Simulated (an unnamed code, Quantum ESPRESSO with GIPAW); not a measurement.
# Ge₃N₄: the ⁷³Ge central transition at 7.05 and 14.1 T

Ge₃N₄, cubic, space group Fd3̄m (No. 227). GIPAW with PBEsol, as programmed for Quantum ESPRESSO, gave the shielding tensors, after the atoms had been relaxed in the given cell. The field gradients at the nuclei come from a PBEsol calculation by the unnamed code on the same atoms. ⁷³Ge has spin 9/2. Drawn is its central transition under fast spinning, to second order in the quadrupolar coupling, with 11 ppm of broadening; dotted lines mark the isotropic shifts.

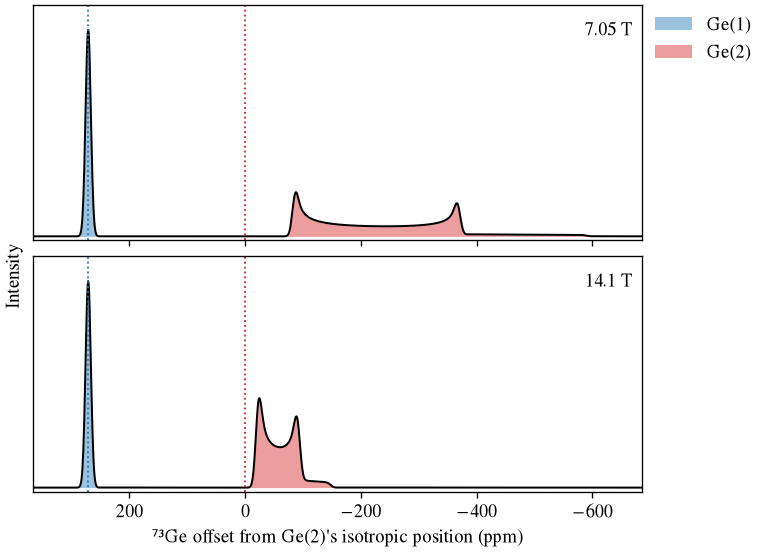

```
 site        neighbours  atoms in the computed cell  offset (ppm)  C_Q (MHz)     η
Ge(1)  four N at 1.92 Å                           2         270.9       0.00  0.00
Ge(2)   six N at 2.01 Å                           4           0.0       4.33  0.00
```

The steps and horns of the line aren't separate sites; they belong to crystallites turned differently against the field. The second-order effect pulls the line to the right of its isotropic position, the centre of gravity of Ge(2) by 236.3 ppm at 7.05 T and by 59.1 ppm at 14.1 T. In ppm it falls with the square of the field, so the line also narrows by the same factor, 4.0. Ge(2) has the larger coupling and therefore the broader line of the two.

Wall times in the study that this comes from, which may hold more runs than are used here (PBEsol, Ge3N4, 14 atoms, k-mesh 6×6×6), on shared hosts:

| program | run | cutoff | hardware | wall time |
| --- | --- | --- | --- | --- |
| unnamed code | SCF and fields at the nuclei | 420 eV | 4 threads of Arm Neoverse V1 | 5 s |

Each time is that of one step. Some steps read the files of earlier runs, which need not all be listed here.

[This study's Quantum ESPRESSO runs used a patched development version (8.0dev).]
